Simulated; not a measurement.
# Magnetic state of Gd2CuO4 from several starts, part 3 of 3

Does Gd2CuO4 prefer parallel or opposed moments?

Plane-wave spin-polarised DFT; first run at LDA with U = 6 eV on Cu d and U = 6 eV on Gd f; each input names its own settings.

So far. Step 6 (Start 5: antiferro q=(1/2,1/2,1/2) +−+−+−): The run ends antiferromagnetic, with moments up to 6.84 μB; some typed moments fell under 0.15 μB, 0.531 meV an atom below the first run in free energy. Step 7 (Order 6, typed as antiferro q=(1/2,1/2,1/2) +−+−−+): The run ends antiferromagnetic, with moments up to 6.84 μB; some typed moments fell under 0.15 μB, 0.531 meV an atom below the first run in free energy.

In doubt: couplings from runs with rigid moments are approximate, which bears on exchange couplings and what follows from them.

## Step 8: Order 7, typed as antiferro q=(0,1/2,0) +−+−+−

Level of this step: LDA with U = 6 eV on Gd f and U = 6 eV on Cu d; plane-wave spin-polarised DFT, collinear, default PAW files, self-consistent single point.

An open shell under U can end in several orbital states, so this order is run again from the occupation matrices of the lowest run so far.

Contents of input.yaml:

```yaml
crystal:
  lattice:
    - [-1.945, 1.945, 5.9]
    - [3.89, -3.89, 11.8]
    - [1.945, 1.945, -5.9]
  atoms:
    - { symbol: Gd, position: [0.35, 0.175, 0.0], spin: 7.0 }
    - { symbol: Gd, position: [0.35, 0.675, 0.0], spin: -7.0 }
    - { symbol: Gd, position: [0.65, 0.325, 0.0], spin: 7.0 }
    - { symbol: Gd, position: [0.65, 0.825, 0.0], spin: -7.0 }
    - { symbol: Cu, position: [0.0, 0.0, 0.0], spin: 1.0 }
    - { symbol: Cu, position: [0.0, 0.5, 0.0], spin: -1.0 }
    - { symbol: O, position: [0.75, 0.125, 0.5] }
    - { symbol: O, position: [0.75, 0.625, 0.5] }
    - { symbol: O, position: [0.25, 0.375, 0.5] }
    - { symbol: O, position: [0.25, 0.875, 0.5] }
    - { symbol: O, position: [0.5, 0.0, 0.5] }
    - { symbol: O, position: [0.5, 0.5, 0.5] }
    - { symbol: O, position: [0.0, 0.25, 0.5] }
    - { symbol: O, position: [0.0, 0.75, 0.5] }
magnetization:
  spin_polarized: true
kpoints:
  mp_grid: { grid: [10, 5, 10] }
hamiltonian:
  xc: lda
  hubbard:
    occupation_matrices:
      a0_more:
        matrix:
          - [0.998, 0.0, 0.0, 0.0, 0.0, 0.0, 0.0]
          - [0.0, 0.998, 0.0, 0.0, 0.0, 0.0, 0.0]
          - [0.0, 0.0, 0.998, 0.0, 0.0, 0.0, 0.0]
          - [0.0, 0.0, 0.0, 0.998, 0.0, 0.0, 0.0]
          - [0.0, 0.0, 0.0, 0.0, 0.998, 0.0, 0.0]
          - [0.0, 0.0, 0.0, 0.0, 0.0, 0.998, 0.0]
          - [0.0, 0.0, 0.0, 0.0, 0.0, 0.0, 0.998]
      a0_less:
        matrix:
          - [0.0067, 0.0, 0.0, 0.0, 0.0, 0.0, 0.0]
          - [0.0, 0.0072, 0.0, 0.0, 0.0, 0.0002, 0.0]
          - [0.0, 0.0, 0.0072, 0.0, 0.0, 0.0, -0.0002]
          - [0.0, 0.0, 0.0, 0.0236, 0.0, 0.0, 0.0]
          - [0.0, 0.0, 0.0, 0.0, 0.0054, 0.0, 0.0]
          - [0.0, 0.0002, 0.0, 0.0, 0.0, 0.0091, 0.0]
          - [0.0, 0.0, -0.0002, 0.0, 0.0, 0.0, 0.0091]
      a1_more:
        matrix:
          - [0.998, 0.0, 0.0, 0.0, 0.0, 0.0, 0.0]
          - [0.0, 0.998, 0.0, 0.0, 0.0, 0.0, 0.0]
          - [0.0, 0.0, 0.998, 0.0, 0.0, 0.0, 0.0]
          - [0.0, 0.0, 0.0, 0.998, 0.0, 0.0, 0.0]
          - [0.0, 0.0, 0.0, 0.0, 0.998, 0.0, 0.0]
          - [0.0, 0.0, 0.0, 0.0, 0.0, 0.998, 0.0]
          - [0.0, 0.0, 0.0, 0.0, 0.0, 0.0, 0.998]
      a1_less:
        matrix:
          - [0.0067, 0.0, 0.0, 0.0, 0.0, 0.0, 0.0]
          - [0.0, 0.0072, 0.0, 0.0, 0.0, 0.0002, 0.0]
          - [0.0, 0.0, 0.0072, 0.0, 0.0, 0.0, -0.0002]
          - [0.0, 0.0, 0.0, 0.0236, 0.0, 0.0, 0.0]
          - [0.0, 0.0, 0.0, 0.0, 0.0054, 0.0, 0.0]
          - [0.0, 0.0002, 0.0, 0.0, 0.0, 0.0091, 0.0]
          - [0.0, 0.0, -0.0002, 0.0, 0.0, 0.0, 0.0091]
      a2_more:
        matrix:
          - [0.9777, 0.0, 0.0, 0.0, 0.0001]
          - [0.0, 0.9962, 0.0001, 0.0, 0.0]
          - [0.0, 0.0001, 0.9962, 0.0, 0.0]
          - [0.0, 0.0, 0.0, 0.9578, 0.0]
          - [0.0001, 0.0, 0.0, 0.0, 0.997]
      a2_less:
        matrix:
          - [0.9756, 0.0, 0.0, 0.0, -0.0001]
          - [0.0, 0.9959, -0.0001, 0.0, 0.0]
          - [0.0, -0.0001, 0.9959, 0.0, 0.0]
          - [0.0, 0.0, 0.0, 0.5715, 0.0]
          - [-0.0001, 0.0, 0.0, 0.0, 0.997]
    sites:
      - { site: 0, l: f, u_eff: 6.0, starting_ns: [{ spin: up, occupation_matrix: a0_more }, { spin: down, occupation_matrix: a0_less }] }
      - { site: 1, l: f, u_eff: 6.0, starting_ns: [{ spin: up, occupation_matrix: a0_less }, { spin: down, occupation_matrix: a0_more }] }
      - { site: 2, l: f, u_eff: 6.0, starting_ns: [{ spin: up, occupation_matrix: a1_more }, { spin: down, occupation_matrix: a1_less }] }
      - { site: 3, l: f, u_eff: 6.0, starting_ns: [{ spin: up, occupation_matrix: a1_less }, { spin: down, occupation_matrix: a1_more }] }
      - { site: 4, l: d, u_eff: 6.0, starting_ns: [{ spin: up, occupation_matrix: a2_more }, { spin: down, occupation_matrix: a2_less }] }
      - { site: 5, l: d, u_eff: 6.0, starting_ns: [{ spin: up, occupation_matrix: a2_less }, { spin: down, occupation_matrix: a2_more }] }
    projectors: ortho-atomic
scf:
  occupations: { method: fermi_dirac, width: 0.05 }
  lower_state_search: "off"
checkpoint:
  write: ground.run
  compress: false
  write_wavefunctions: false
  write_every: 100000
```

Launch:

```console
$ dft run input.yaml --threads 4 --pin off --max-ram 8192MiB --backend cpu --events-out ev --progress --plain --runs-dir out
```

Numbers of over 12 decimals in the logs are rounded to 6 here.

Output:

```text
[...]
SCF iter  14: F=—  HF=-54075.025836 eV  |F-HF|=—  |Δ(HF+E_count)|=   1.41e-2  Δρ=2.04e-3 (↑2.04e-3 ↓2.04e-3)  dr2=7.67e-3  dr2_m=3.93e-3  M=0.000 μB ∫|m|=28.502 μB  β_m=0.64  ethr=6.21e-7  ⟨swp⟩=3.1  Hψ=53506  notcnv=0  defer=7255
SCF iter  15: F=—  HF=-54075.037856 eV  |F-HF|=—  |Δ(HF+E_count)|=   1.20e-2  Δρ=2.30e-3 (↑2.30e-3 ↓2.30e-3)  dr2=2.56e-2  dr2_m=3.25e-4  M=0.000 μB ∫|m|=28.357 μB  β_m=0.92  ethr=6.21e-7  ⟨swp⟩=2.8  Hψ=47455  notcnv=0  defer=7255
Error: SIGTERM received: cancelled by the caller after 15 completed SCF iterations
```

Elapsed: 7.3 min, on 4 threads of Arm Neoverse N1, shared host; peak memory 5.8 GiB.

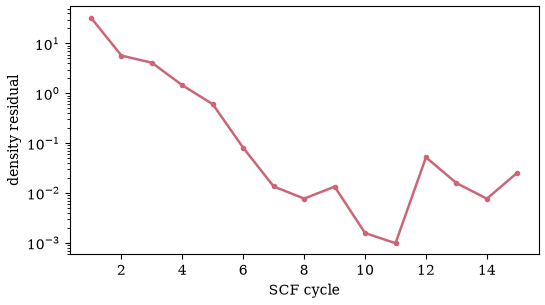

Residual by cycle in this run.

The run was cut off at its time limit.

After 15 cycles the residual stands at 0.026.

The program's message: “Error: SIGTERM received: cancelled by the caller after 15 completed SCF iterations”

## Step 9: Order 8, typed as ferro +++

The same order again, its shells started from the orbital state of the lowest run.

input.yaml, as its differences from that of step 8:

```diff
@@ -3,19 +3,12 @@
     - [-1.945, 1.945, 5.9]
-    - [3.89, -3.89, 11.8]
+    - [1.945, -1.945, 5.9]
     - [1.945, 1.945, -5.9]
   atoms:
-    - { symbol: Gd, position: [0.35, 0.175, 0.0], spin: 7.0 }
-    - { symbol: Gd, position: [0.35, 0.675, 0.0], spin: -7.0 }
-    - { symbol: Gd, position: [0.65, 0.325, 0.0], spin: 7.0 }
-    - { symbol: Gd, position: [0.65, 0.825, 0.0], spin: -7.0 }
+    - { symbol: Gd, position: [0.35, 0.35, 0.0], spin: 7.0 }
+    - { symbol: Gd, position: [0.65, 0.65, 0.0], spin: 7.0 }
     - { symbol: Cu, position: [0.0, 0.0, 0.0], spin: 1.0 }
-    - { symbol: Cu, position: [0.0, 0.5, 0.0], spin: -1.0 }
-    - { symbol: O, position: [0.75, 0.125, 0.5] }
-    - { symbol: O, position: [0.75, 0.625, 0.5] }
-    - { symbol: O, position: [0.25, 0.375, 0.5] }
-    - { symbol: O, position: [0.25, 0.875, 0.5] }
+    - { symbol: O, position: [0.75, 0.25, 0.5] }
+    - { symbol: O, position: [0.25, 0.75, 0.5] }
     - { symbol: O, position: [0.5, 0.0, 0.5] }
-    - { symbol: O, position: [0.5, 0.5, 0.5] }
-    - { symbol: O, position: [0.0, 0.25, 0.5] }
-    - { symbol: O, position: [0.0, 0.75, 0.5] }
+    - { symbol: O, position: [0.0, 0.5, 0.5] }
 magnetization:
@@ -23,3 +16,3 @@
 kpoints:
-  mp_grid: { grid: [10, 5, 10] }
+  mp_grid: { grid: [10, 10, 10] }
 hamiltonian:
@@ -80,7 +73,4 @@
       - { site: 0, l: f, u_eff: 6.0, starting_ns: [{ spin: up, occupation_matrix: a0_more }, { spin: down, occupation_matrix: a0_less }] }
-      - { site: 1, l: f, u_eff: 6.0, starting_ns: [{ spin: up, occupation_matrix: a0_less }, { spin: down, occupation_matrix: a0_more }] }
-      - { site: 2, l: f, u_eff: 6.0, starting_ns: [{ spin: up, occupation_matrix: a1_more }, { spin: down, occupation_matrix: a1_less }] }
-      - { site: 3, l: f, u_eff: 6.0, starting_ns: [{ spin: up, occupation_matrix: a1_less }, { spin: down, occupation_matrix: a1_more }] }
-      - { site: 4, l: d, u_eff: 6.0, starting_ns: [{ spin: up, occupation_matrix: a2_more }, { spin: down, occupation_matrix: a2_less }] }
-      - { site: 5, l: d, u_eff: 6.0, starting_ns: [{ spin: up, occupation_matrix: a2_less }, { spin: down, occupation_matrix: a2_more }] }
+      - { site: 1, l: f, u_eff: 6.0, starting_ns: [{ spin: up, occupation_matrix: a1_more }, { spin: down, occupation_matrix: a1_less }] }
+      - { site: 2, l: d, u_eff: 6.0, starting_ns: [{ spin: up, occupation_matrix: a2_more }, { spin: down, occupation_matrix: a2_less }] }
     projectors: ortho-atomic
```

Output:

```text
[...]
Crystal: 7 atoms, lattice volume = 89.279 Å³
Basis set: ecut = 420 eV, 1767 PW (Γ), FFT grids on a1+a3, a2+a3, a3
Bands: 57, of which v1, the nominal top of the filled ones, is band 40 counted from 1 (39 counted from 0)
Symmetry: 8 space group operations
k-points: 171 of 1000
[...]
Starting moments: Σ|m| = 15 μB on 3 of 7 sites
[...]
Free energy (F): -27037.515889 eV
[...]
Internal energy: -27037.508655 eV  (E = F + TS)
E sigma→0 (E₀):  -27037.512272 eV
Entropy (-TS):   -0.007234 eV (-1.033 meV/atom)
Fermi energy:    11.718646 eV
[...]
--- Specified on-site occupations, and those of the state reported ---
  electrons in the specified blocks: 23.5694 specified, 23.6693 found
[...]
Occupation matrices written to <dir>
[key lines of the parts left out:]
SCF converged after 30 iterations
Magnetization: 13.9800 μB (46.4900 up, 32.5100 down)
```

It took 2 min on 4 threads; peak memory 1.6 GiB.

The run ends ferromagnetic, with moments up to 6.84 μB; some typed moments fell under 0.15 μB.

It ends on the same state as the earlier run of this order.

## Step 10: Run 9 (ferri ++−)

The same order again, its shells started from the orbital state of the lowest run.

input.yaml, as its differences from that of step 9:

```diff
@@ -8,3 +8,3 @@
     - { symbol: Gd, position: [0.65, 0.65, 0.0], spin: 7.0 }
-    - { symbol: Cu, position: [0.0, 0.0, 0.0], spin: 1.0 }
+    - { symbol: Cu, position: [0.0, 0.0, 0.0], spin: -1.0 }
     - { symbol: O, position: [0.75, 0.25, 0.5] }
@@ -74,3 +74,3 @@
       - { site: 1, l: f, u_eff: 6.0, starting_ns: [{ spin: up, occupation_matrix: a1_more }, { spin: down, occupation_matrix: a1_less }] }
-      - { site: 2, l: d, u_eff: 6.0, starting_ns: [{ spin: up, occupation_matrix: a2_more }, { spin: down, occupation_matrix: a2_less }] }
+      - { site: 2, l: d, u_eff: 6.0, starting_ns: [{ spin: up, occupation_matrix: a2_less }, { spin: down, occupation_matrix: a2_more }] }
     projectors: ortho-atomic
```

Output:

```text
[...]
Crystal: 7 atoms, lattice volume = 89.279 Å³
Basis set: ecut = 420 eV, 1767 PW (Γ), FFT grids on a1+a3, a2+a3, a3
Bands: 57, of which v1, the nominal top of the filled ones, is band 40 counted from 1 (39 counted from 0)
Symmetry: 8 space group operations
k-points: 171 of 1000
[...]
Starting moments: Σ|m| = 15 μB on 3 of 7 sites
[...]
Free energy (F): -27037.515889 eV
[...]
Internal energy: -27037.508660 eV  (E = F + TS)
E sigma→0 (E₀):  -27037.512274 eV
Entropy (-TS):   -0.007229 eV (-1.033 meV/atom)
Fermi energy:    11.718696 eV
[...]
--- Specified on-site occupations, and those of the state reported ---
  electrons in the specified blocks: 23.5694 specified, 23.6693 found
[...]
Occupation matrices written to <dir>
[key lines of the parts left out:]
SCF converged after 31 iterations
Magnetization: 13.9801 μB (46.4900 up, 32.5100 down)
```

Wall time 2 min (4 threads); peak memory 1.6 GiB.

The run ends ferromagnetic, with moments up to 6.84 μB; some typed moments fell under 0.15 μB.

It ends on the same state as the earlier run of this order.

## Step 11: Ranking

Lowest of the starts tried; no proof of the ground state; «order kept» is no where a typed moment turned over or fell under 0.15 μB. Ranking, by row:

| typed order | final state | order kept | energy over the lowest (meV an atom) | energy (meV a magnetic atom) | largest moment (μB) | net moment (μB a cell) | atoms |
| --- | --- | --- | --- | --- | --- | --- | --- |
| antiferro q=(0,0,1/2) +-+--+ | antiferromagnetic | yes | 0 | 0 | 6.839 | 0 | 14 |
| antiferro q=(1/2,1/2,1/2) +-+-+- | antiferromagnetic | no | 3.916 | 9.138 | 6.839 | 0 | 14 |
| antiferro q=(1/2,1/2,1/2) +-+--+ | antiferromagnetic | no | 3.916 | 9.138 | 6.839 | 0 | 14 |
| antiferro q=(0,1/2,0) +-+-+- | antiferromagnetic | no | 4.218 | 9.841 | 6.839 | 0 | 14 |
| ferro +++ | ferromagnetic | no | 4.447 | 10.38 | 6.838 | 13.98 | 7 |
| ferri ++- | ferromagnetic | no | 4.447 | 10.38 | 6.838 | 13.98 | 7 |

## Step 12: Results

| Quantity | Value |
| --- | --- |
| lowest state found | antiferromagnetic (typed antiferro q=(0,0,1/2) +−+−−+) |
| largest site moment in that state | 6.84 μB |
| net moment a cell in that state | 0 μB |
| next state | antiferromagnetic, 9.14 meV a magnetic atom higher |

**Reading.** Of the runs that finished, the antiferromagnetic state from the start «antiferro q=(0,0,1/2) +−+−−+» lies lowest, with moments up to 6.84 μB, 9.1 meV a magnetic atom below the next, another antiferromagnetic state. 5 of 6 starts lost or turned typed moments, so their energies belong to the state reached, not the one typed. A coupling run on the lowest state with moments reads a negative rotation (-2.8 meV a cell at q = (0.00, 0.00, 0.00) of its cell, a point of a coarse mesh), so another order, collinear or not, may lie lower; for orders in the ranking the self-consistent energies outweigh this reading. Some runs did not keep the orbital occupations they were started from; how far that moves their energies was not tested.

To bear in mind: Only free energies at a smearing of 0.05 eV are compared; with states at the Fermi level the differences shift at zero width. Only 4 distinct collinear end states were compared; further patterns, canted and longer-period orders are not in the ranking. The cell is a database entry; whether it is the phase that this substance takes at low temperature was not checked, so the results belong to this structure alone. The program's own search for lower states was off in the run that this rests on. The 4f shell is half filled, so it carries no orbital moment to first order.

[Logs and program files are shortened in this print: banners, set-up blocks, solver, clock and traceback lines can be left out without a mark of their own.]

[Logs are printed without paths, hosts, clocks, repeated set-up lines and the standing remarks that a program may print on its own settings, such as how far it seeks lower states.]

[Hosts, paths, dates, database ids (printed as entryN), source tags and the programs' standing remarks are cut or masked in the printed files.]

[Where a cell is said to come from a database of computed structures, the database is the Materials Project.]
